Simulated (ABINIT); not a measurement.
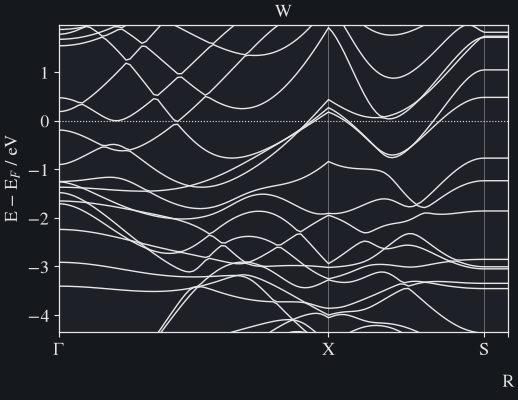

Band structure of a slab of W, 5 atoms in the cell. Method: revPBE, JTH PAW PBE v2.0, no spin polarisation, no spin-orbit coupling, 10×10×1 k mesh, 435 eV cutoff, Fermi-Dirac smearing of 0.05 eV (ABINIT 10.8.3 (patched build)). Energies are counted from the Fermi level.

A metal: bands cross the Fermi level along this path. At R the nearest levels lie 0.77 eV below and 0.48 eV above the Fermi level.

The PAW data sets were made with another functional. The cell was measured hot, at 2171 K. Spin-orbit coupling is left out, which matters for W. The cell was derived from a database entry in an earlier step, so it needn't be the measured one. Bands are joined in order of energy, so crossings between the computed points show as kinks or gaps. In reduced coordinates of the cell that was run, X is (0.375, 0.375, 0), S is (0, 0.5, 0) and R is (0, 0.5, 0.5).

Cost: the revPBE band structure behind this (5 atoms in its input) took 9.7 min (wall time) on 4 MPI ranks of Arm Neoverse V2. Command: `mpirun --bind-to none -np 4 abinit run.abi > log 2>&1`. The host was shared with other jobs, which can slow a run.
